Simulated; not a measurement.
## Single-point calculation of ZrBr2F2 (charge −1)

ZrBr2F2, charge −1, multiplicity 2, computed with UKS PBEsol/cc-pVTZ-DK.

Some settings of this run were made unusual or wrong on purpose. The geometry comes from this level: PBE0-D4/def2-TZVP.

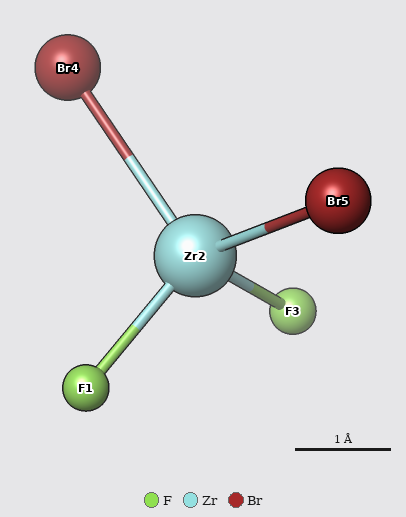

The structure as given in the input (ball-and-stick view, seen at a tilt; atoms are numbered from 1 in the order of the input). Sticks mark near contacts.

Input file:
```yaml
crystal:
  periodic: [false, false, false]
  atoms:
    - {symbol: F, position_ang: [0.180768, -0.617213, 1.846919]}
    - {symbol: Zr, position_ang: [0.090097, -0.103934, 0.041026]}
    - {symbol: F, position_ang: [1.353961, -1.099256, -0.931035]}
    - {symbol: Br, position_ang: [-2.186305, -0.570647, -0.839359]}
    - {symbol: Br, position_ang: [0.611479, 2.317449, -0.158951]}
basis:
  gaussian: {orbitals: cc-pVTZ-DK}
total_charge: -1
magnetization: {spin_polarized: true, initial_magnetization: 1}
hamiltonian: {xc: {name: PBEsol}}
```

Launch command:
```bash
dft run in.yaml --threads 4 --pin off --events-out ev --progress --plain --max-ram 10444MiB
```

The program's output:
```
Functional definition: PBEsol
  name "PBEsol"
  cite "Perdew et al., Phys. Rev. Lett. 100, 136406 (2008) doi:10.1103/PhysRevLett.100.136406"
  cite "Perdew, Burke & Ernzerhof, Phys. Rev. Lett. 77, 3865 (1996) doi:10.1103/PhysRevLett.77.3865"
  parent pbesol
  exchange = pbesol_x
  correlation = pbesol_c
1586 factors; their error is unknown
mean field evaluation 1: about -245004.0184 eV, gradient 1.7e1 eV
mean field evaluation 2: about -244998.0675 eV, gradient 3.4e1 eV
mean field evaluation 4: about -245004.8401 eV, gradient 4.5e0 eV
mean field evaluation 8: about -245004.9456 eV, gradient 1.7e-1 eV
mean field evaluation 16: about -245004.9198 eV, gradient 1.2e-3 eV
mean field evaluation 32: about -245003.6533 eV, gradient 9.5e0 eV
mean field evaluation 64: about -245004.9198 eV, gradient 1.3e-6 eV
mean field evaluation 96: about -245004.6822 eV, gradient 7.0e-1 eV
mean field evaluation 128: about -245004.6667 eV, gradient 1.6e-1 eV
mean field -245004.91977210 eV, -9003.7647313253 hartree, gradient 5.1e-6 eV, S^2 0.751910; 12 other end points of the search recorded, 0 dependent functions left out
reference -245004.91983388 eV, -9003.7647335957 hartree; 65, 64 occupied and 158, 159 virtual orbitals, 1586 factors
Total energy: -245004.91983388 eV, -9003.7647335957 hartree
Relativity: scalar
```

Outcome:

| quantity | value |
| --- | --- |
| outcome | converged |
| total energy | −245004.9198 eV |
| ⟨S²⟩ | 0.752 |
| SCF solution under orbital rotations | stable |
| hardware | 4 threads of Arm Neoverse V1, 23 GiB of memory available, shared host |
| wall time | 66 s (CPU time 4.2 min) |
| peak memory | 0.96 GiB |

What went wrong:

The input was spoiled on purpose: charge. The run converged all the same; its numbers are those of the faulty input and shouldn't be used.
